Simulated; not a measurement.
## Geometry relaxation, with input and output: HCl

The run: geometry relaxation of HCl. Method and program: RKS PBE0-D4/def2-TZVP.

Figures and captions count atoms from 1; the log counts them from 0 in places.

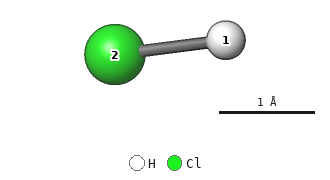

The starting structure (ball-and-stick view, seen at a tilt; atoms are numbered from 1 in the order of the input).

### Key numbers

```tsv
quantity	value
outcome	converged
total energy	−12535.3211 eV
mean-field energy	−12535.3165 eV
dispersion energy	−0.0046 eV
SCF solution under orbital rotations	stable
largest force (length of the vector) at the end	0.002 eV/Å
dipole moment	1.26 D
hardware	4 threads of Arm Neoverse V2, 23 GiB of memory available, shared host
wall time	0.6 s (CPU time 1.6 s)
peak memory	0.48 GiB
```

### The input
```yaml
crystal:
  periodic: [false, false, false]
  atoms:
    - {symbol: H, position_ang: [1.778547, 1.058175, -0.058895]}
    - {symbol: Cl, position_ang: [2.194977, 1.875210, -0.989098]}
basis:
  gaussian: {orbitals: def2-TZVP}
hamiltonian: {xc: pbe0, dispersion: d4}
relax: {f_tol: 0.005, max_steps: 200}
```

Command:
```bash
dft run in.yaml --threads 4 --pin off --events-out ev --progress --plain --max-ram 9574MiB
```

### What the program printed
```
Functional definition: PBE0
  name "PBE0"
  cite "Adamo & Barone, J. Chem. Phys. 110, 6158 (1999) doi:10.1063/1.478522"
  cite "Perdew, Burke & Ernzerhof, Phys. Rev. Lett. 77, 3865 (1996) doi:10.1103/PhysRevLett.77.3865"
  parent pbe
  parameter a = 0.25
  parameter kappa = 0.804
  parameter beta = 0.06672455060314922
  exchange = (1 - a)*pbe_x(kappa = kappa, mu = beta*pi^2/3) + a*exact_x
  correlation = pbe_c(beta = beta)
312 factors; their error is unknown
mean field evaluation 1: about -12535.0445 eV, gradient 9.4e0 eV
mean field evaluation 2: about -12535.1192 eV, gradient 8.9e0 eV
mean field evaluation 4: about -12535.2662 eV, gradient 2.3e-1 eV
mean field evaluation 8: about -12535.3049 eV, gradient 6.2e-4 eV
mean field -12535.30490293 eV, -460.6639584480 hartree, gradient 4.3e-5 eV, S^2 0.000000; 0 other end points of the search recorded, 0 dependent functions left out
the calculation of the forces begins
reference -12535.30491842 eV, -460.6639590172 hartree; 9, 9 occupied and 34, 34 virtual orbitals, 312 factors
relax step   1: F+E_penalty+E_count = -12535.30950198 eV  Δ(F+E_penalty+E_count) = +0.000e0 eV  max|allowed force component| = 5.857e-1 eV/Å  Δτ_max = 0.0000 Å  (21 SCF iters, accepted)
these checks for a lower state are left out or cut short: starts, cluster_reference, orbital_swaps, neighbouring_geometries, increment
312 factors; their error is unknown
mean field evaluation 16: about -12535.3146 eV, gradient 9.1e-6 eV
mean field -12535.31462619 eV, -460.6643157710 hartree, gradient 9.4e-6 eV, S^2 0.000000; 0 other end points of the search recorded, 0 dependent functions left out
the calculation of the forces begins
reference -12535.31464159 eV, -460.6643163370 hartree; 9, 9 occupied and 34, 34 virtual orbitals, 312 factors
relax step   2: F+E_penalty+E_count = -12535.31921252 eV  Δ(F+E_penalty+E_count) = -9.711e-3 eV  max|allowed force component| = 2.400e-1 eV/Å  Δτ_max = 0.0083 Å  (25 SCF iters, accepted)
these checks for a lower state are left out or cut short: starts, cluster_reference, orbital_swaps, neighbouring_geometries, increment
312 factors; their error is unknown
mean field -12535.31645503 eV, -460.6643829798 hartree, gradient 1.0e-5 eV, S^2 0.000000; 0 other end points of the search recorded, 0 dependent functions left out
the calculation of the forces begins
reference -12535.31647037 eV, -460.6643835436 hartree; 9, 9 occupied and 34, 34 virtual orbitals, 312 factors
relax step   3: F+E_penalty+E_count = -12535.32103256 eV  Δ(F+E_penalty+E_count) = -1.820e-3 eV  max|allowed force component| = 1.111e-2 eV/Å  Δτ_max = 0.0056 Å  (25 SCF iters, accepted)
these checks for a lower state are left out or cut short: starts, cluster_reference, orbital_swaps, neighbouring_geometries, increment
312 factors; their error is unknown
mean field evaluation 32: about -12535.3165 eV, gradient 3.5e-5 eV
mean field -12535.31645825 eV, -460.6643830981 hartree, gradient 3.5e-5 eV, S^2 0.000000; 0 other end points of the search recorded, 0 dependent functions left out
the calculation of the forces begins
reference -12535.31647360 eV, -460.6643836620 hartree; 9, 9 occupied and 34, 34 virtual orbitals, 312 factors
relax step   4: F+E_penalty+E_count = -12535.32103622 eV  Δ(F+E_penalty+E_count) = -3.662e-6 eV  max|allowed force component| = 1.755e-3 eV/Å  Δτ_max = 0.0003 Å  (17 SCF iters, accepted)
```

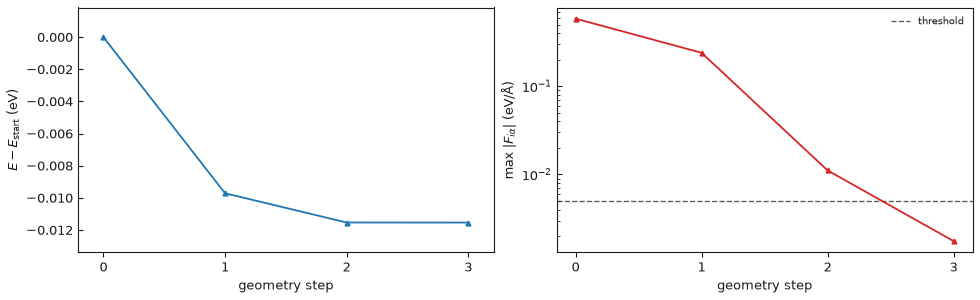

Progress of the relaxation, step by step (the first geometry is step 0 here and step 1 in the log). The energy falls by 0.012 eV in 3 geometry steps. The largest force component goes from 0.59 to 0.0018 eV/Å. The largest moves after the best rigid fit, 0.014 Å, are those of H1 and Cl2. By element the largest moves are H 0.014 Å, Cl 0.014 Å. Among the contacts that change: H1–Cl2 1.306 → 1.279 Å. (Atoms are counted from 1 in the order of the input.)

```
312 factors; their error is unknown
mean field -12535.31645825 eV, -460.6643830981 hartree, gradient 3.5e-5 eV, S^2 0.000000; 1 other end points of the search recorded, 0 dependent functions left out
the calculation of the forces begins
reference -12535.31647360 eV, -460.6643836620 hartree; 9, 9 occupied and 34, 34 virtual orbitals, 312 factors
Total energy: -12535.32105157 eV, -460.6645518993 hartree
Atom 0 at     1.782896     1.066708    -0.068610 Å, force     0.000786     0.001541    -0.001755 eV/Å
Atom 1 at     2.190628     1.866677    -0.979383 Å, force    -0.000786    -0.001541     0.001755 eV/Å
Dipole moment:    -0.083727    -0.164273     0.187026 e Å
```

### Trajectory as extended XYZ (Å, eV, eV/Å), 4 frames, from step=1 to step=4
```
2
Properties=species:S:1:pos:R:3:forces:R:3 step=1 energy=-12535.30950
H     1.7785    1.0582   -0.0589    0.2622   0.5145  -0.5857
Cl    2.1950    1.8752   -0.9891   -0.2622  -0.5145   0.5857
2
Properties=species:S:1:pos:R:3:forces:R:3 step=2 energy=-12535.31921
H     1.7812    1.0634   -0.0648    0.1074   0.2108  -0.2400
Cl    2.1923    1.8700   -0.9832   -0.1074  -0.2108   0.2400
2
Properties=species:S:1:pos:R:3:forces:R:3 step=3 energy=-12535.32103
H     1.7830    1.0669   -0.0688   -0.0050  -0.0098   0.0111
Cl    2.1905    1.8665   -0.9792    0.0050   0.0098  -0.0111
2
Properties=species:S:1:pos:R:3:forces:R:3 step=4 energy=-12535.32104
H     1.7829    1.0667   -0.0686    0.0008   0.0015  -0.0018
Cl    2.1906    1.8667   -0.9794   -0.0008  -0.0015   0.0018
```

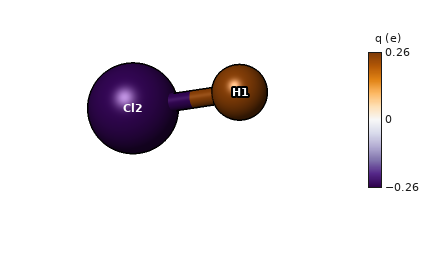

Mulliken charges, as the colour of each atom (ball-and-stick view, seen at a tilt; atoms are numbered from 1 in the order of the input). By element: H +0.25 and Cl −0.25 e.
